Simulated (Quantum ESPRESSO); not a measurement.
# Vibrational spectrum of crystalline BeSe

BeSe (space group F4̄3m, No. 216), a = 5.085 Å. Frequencies computed with LDA in Quantum ESPRESSO by density-functional perturbation theory on 4 × 4 × 4 wavevectors (a plane-wave cutoff of 612 eV and 8 × 8 × 8 k-points), at the computed lattice constants. Acoustic and optical branches have colours of their own. The density of states beside it is slightly smoothed.

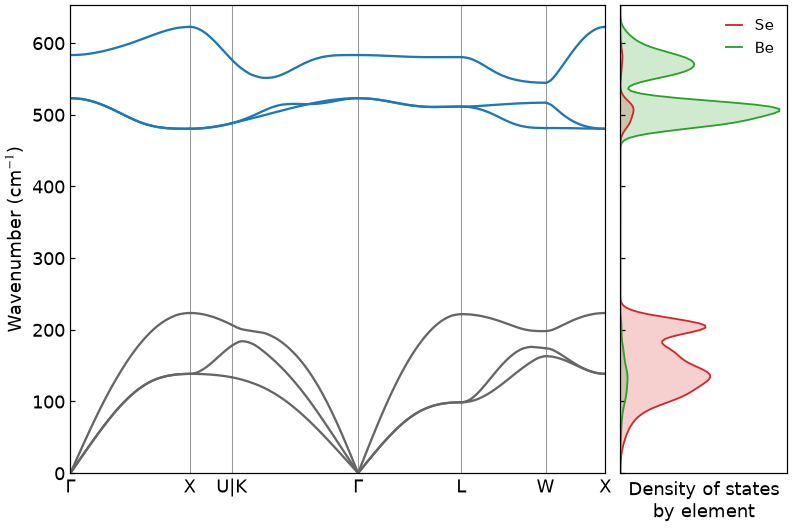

The top of the dispersion is 622 cm⁻¹, reached at X. A gap from 223 to 480 cm⁻¹ parts the acoustic from the optical branches. Under the gap Se carries about 95 % of the kinetic energy, over it Be carries about 95 %.

| point | frequencies (cm⁻¹) |
| --- | --- |
| Γ | 0.0 (3×), 523 (2×), 583 |
| X | 138 (2×), 223, 480 (2×), 622 |
| U, K | 134, 178, 207, 488 (2×), 577 |
| L | 98.8 (2×), 222, 511 (2×), 580 |
| W | 163, 174, 198, 481, 517, 544 |

Wall times in the study that this comes from, which may hold more runs than are used here (LDA, BeSe, 2 atoms, k-mesh 8×8×8, cutoff 45 Ry), on shared hosts:

| program | run | q-mesh | hardware | wall time |
| --- | --- | --- | --- | --- |
| Quantum ESPRESSO's pw.x | SCF | – | 4 MPI ranks of Arm Neoverse V2 | 3 s |
| Quantum ESPRESSO's ph.x | phonons by linear response | 4×4×4 | 4 MPI ranks of Arm Neoverse V2 | 16 min |
| Quantum ESPRESSO's matdyn.x | phonon dispersion | 4×4×4 | 1 thread of Arm Neoverse V2 | 0.5 s |

Each time is that of one step. Some steps read the files of earlier runs, which need not all be listed here.

[This study's Quantum ESPRESSO runs used version 7.5.]
